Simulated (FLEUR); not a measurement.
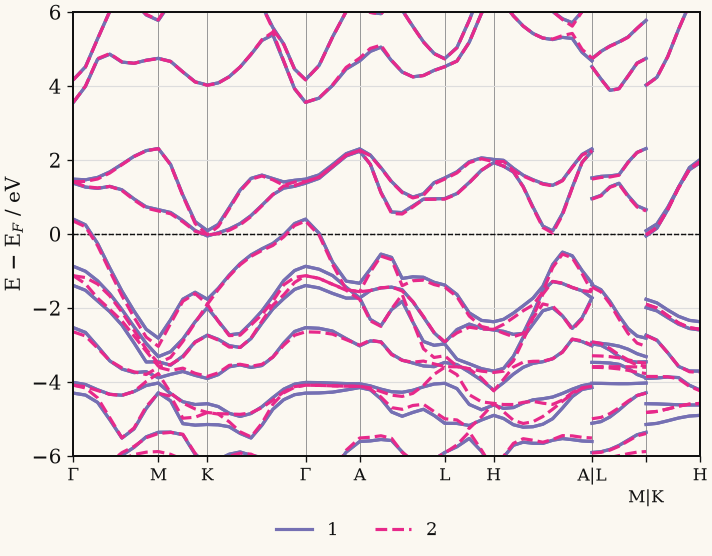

Band structures of CdI2-type PtSe2, space group P-3m1, 3 atoms in the cell (a = 3.724 Å, c = 5.062 Å (hexagonal axes)), by two methods on the same cell. Each is counted from its own Fermi level.

Which curve is which? The methods: PBE+SOC, PBE.

1 is PBE+SOC; 2 is PBE. PBE+SOC gives a metal and PBE gives a metal. Spin-orbit coupling splits levels that are degenerate without it.

Settings. PBE+SOC: all-electron, spin-orbit coupling, no magnetisation, 6×6×4 k mesh, Fermi-Dirac smearing of 0.05 eV (FLEUR MaX-R8.1 (later development tree)). PBE: all-electron, no spin polarisation, no spin-orbit coupling, 8×8×5 k mesh, Fermi-Dirac smearing of 0.05 eV (FLEUR).

PBE+SOC: spin-orbit coupling is added in second variation on a limited number of bands.

Wall-clock times with 3 atoms in the input: PBE band structure, 2.2 min; PBE band structure with spin-orbit coupling, 6.5 min. They ran on one thread of Arm Neoverse V1. This isn't a like-for-like benchmark. The hosts were shared, so the times are rough.
